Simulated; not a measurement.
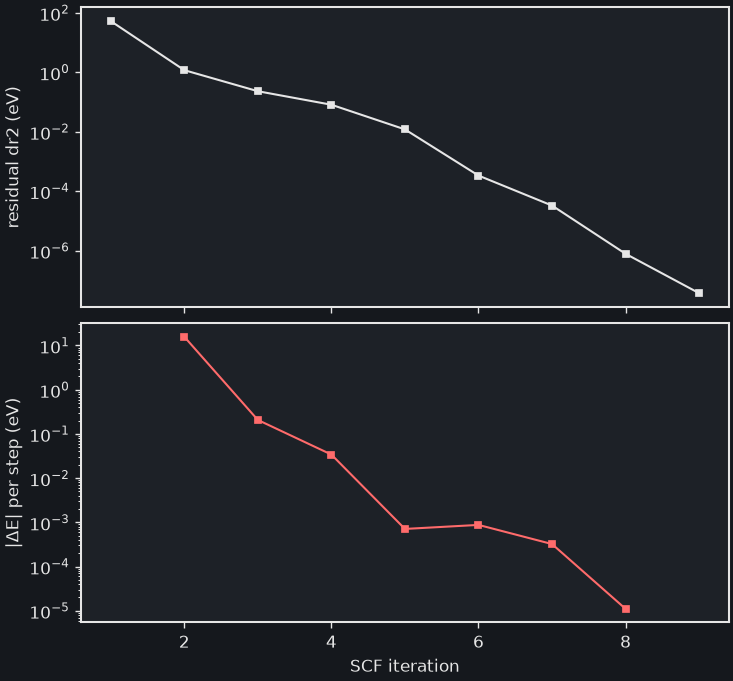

The plot shows the SCF iterations of a calculation: density residual dr2, step-to-step change of the Harris–Foulkes energy. Energy differences below 3 × 10⁻⁶ eV aren't drawn.

SiC (12 atoms in the cell), run with an electronic-structure code.

```
crystal:
  lattice:
    - [3.0592956013, 2.9e-09, 0.0]
    - [-1.5296478031, 2.649427707, 0.0]
    - [0.0, 0.0, 15.011711725]
  atoms:
    - { symbol: Si, position: [0.3333333333, 0.6666666667, 0.8329904585] }
    - { symbol: Si, position: [0.6666666667, 0.3333333333, 0.3329904585] }
    - { symbol: Si, position: [0.6666666667, 0.3333333333, 0.6665017732] }
    - { symbol: Si, position: [0.3333333333, 0.6666666667, 0.1665017732] }
    - { symbol: Si, position: [0.0, 0.0, 0.4997210974] }
    - { symbol: Si, position: [0.0, 0.0, 0.9997210974] }
    - { symbol: C, position: [0.0, 0.0, 0.8743700248] }
    - { symbol: C, position: [0.0, 0.0, 0.3743700248] }
    - { symbol: C, position: [0.3333333333, 0.6666666667, 0.7080047586] }
    - { symbol: C, position: [0.6666666667, 0.3333333333, 0.2080047586] }
    - { symbol: C, position: [0.6666666667, 0.3333333333, 0.5415128876] }
    - { symbol: C, position: [0.3333333333, 0.6666666667, 0.0415128876] }
basis:
  ecutwfc: 420
kpoints:
  mp_grid: { grid: [12, 12, 2] }
hamiltonian:
  xc: lda
  hubbard: { sites: [{ species: Si, l: p, u_eff: 20.0 }] }
scf:
  occupations: { method: gaussian, width: 0.02 }
  max_iter: 75
output:
  forces: true
  eigenvalues: true
  stress: true
```

Launched with:
```bash
dft run input.yaml --threads 4 --pin off --max-ram 8192MiB --backend cpu --events-out ev --progress --plain --runs-dir out
```

Question: Was self-consistency reached?

Answer: It converged, after 9 iterations. The residual falls at every step.

Question: What is the residual at the start and at the end?

Answer: It starts near 50 and ends near 4 × 10⁻⁸ eV.

Question: Is anything amiss with this input?

Answer: The input holds a fault (an enormous or negative U). The SCF closed all the same, which doesn't make the results meaningful for the real system.

Run time: the run behind this (12 atoms in its input) took 8.2 s of wall time on 4 threads of Intel Xeon at 2.7 GHz, with a peak memory of 0.55 GiB. The host was shared with other jobs. The program was a development build.
